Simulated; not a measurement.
# CrSBr: exchange against distance

CrSBr in the orthorhombic space group Pmmn, a = 3.540 Å, b = 4.755 Å and c = 8.394 Å. The couplings belong to the ferromagnetic state, computed with PBEsol+U (a plane-wave cutoff of 420 eV and 10 × 8 × 4 k-points), with U = 3.5 eV on Cr d; the moments are 2.95 μB on Cr, counted near the atoms alone. They come from small turns of the moments, whose directions were held while everything else could respond. J is defined by E = −Σ J(ij) e(i)·e(j), with unit vectors along the moments and each pair counted twice, so positive values favour parallel moments.

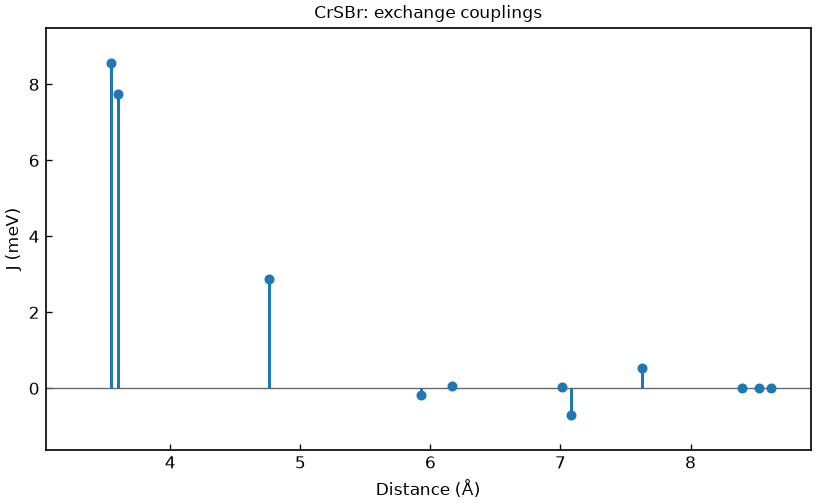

The strongest coupling, 8.56 meV, joins Cr–Cr pairs 3.54 Å apart (2 neighbours) and favours parallel moments. The next strongest, 7.75 meV at 3.60 Å, also favours parallel moments. No pair farther apart than 4.76 Å has more than a tenth of the largest coupling (pairs were taken out to 12.0 Å). As a check, the couplings were set against total energies of other collinear orders: the costliest of the four lies 74.1 meV a magnetic atom above this state in self-consistent runs, and 79.4 meV by the couplings. The real crystal has ferromagnetic layers that alternate in direction below about 132 K (arXiv:2007.10715); the couplings found here favour parallel layers instead, against experiment. The cell is a computed one from the Materials Project, not a measured one.

What the underlying runs cost (PBEsol+U, spin-polarised, CrSBr, cutoff 420 eV), all on 4 threads of Arm Neoverse V2, shared host:

| run | atoms | k-mesh | wall time |
| --- | --- | --- | --- |
| SCF | 12 | 5×8×4 | 33 s |
| SCF | 6 | 10×8×4 | 40 s |
| SCF | 12 | 10×4×4 | 32 s |
| SCF | 12 | 6×7×4 | 36 s |
| SCF, exchange couplings and bands, from a saved state | 6 | 10×8×4 | 9.1 min |

Each time is that of one step. Some steps read the files of earlier runs, which need not all be listed here.
